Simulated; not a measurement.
# Which phonons of Ag the electrons damp

Silver (Ag), cubic, space group Fm3̄m (No. 225); a = 4.151 Å. Computed with PBE: phonons by linear response on 8 × 8 × 8 wavevectors and couplings interpolated to a 40 × 40 × 40 mesh, at the computed lattice constants. The area of each dot shows the half width of that phonon.

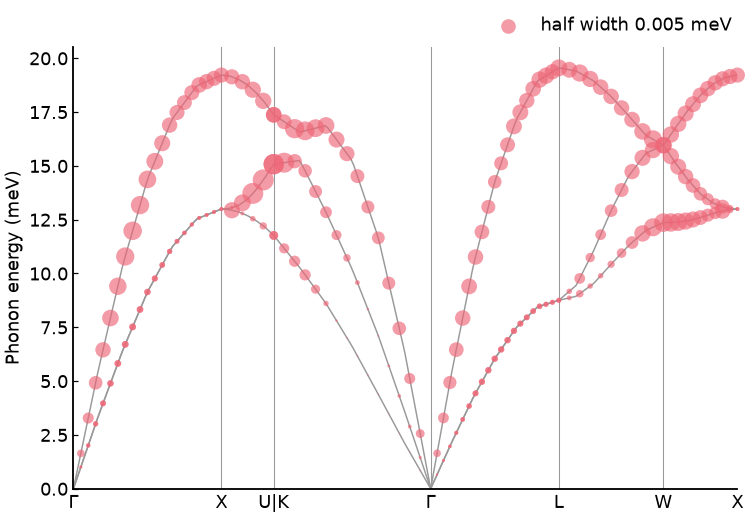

Phonons decay into electron–hole pairs, which gives them a width. The largest half width on these lines is 0.010 meV, for a phonon of 14.3 meV between U and X, about 20 % of the way from U. Dots stand at the 80 wavevectors for which widths are at hand; bare stretches of the lines say nothing on damping. Summed over the whole zone the coupling constant is λ = 0.14. Halving the mesh of the coupling within this run changes λ by 2 %, so it is settled no better than that.

Cost of the run (DFPT phonons and electron-phonon coupling, PBE, Ag, 1 atom, k-mesh 24×24×24, cutoff 420 eV, q-mesh 8×8×8, dense mesh 40×40×40): 2.6 min of wall time on 1 × NVIDIA GB200 (shared by up to 2 runs) with 16 threads of Arm Neoverse V2, shared host.
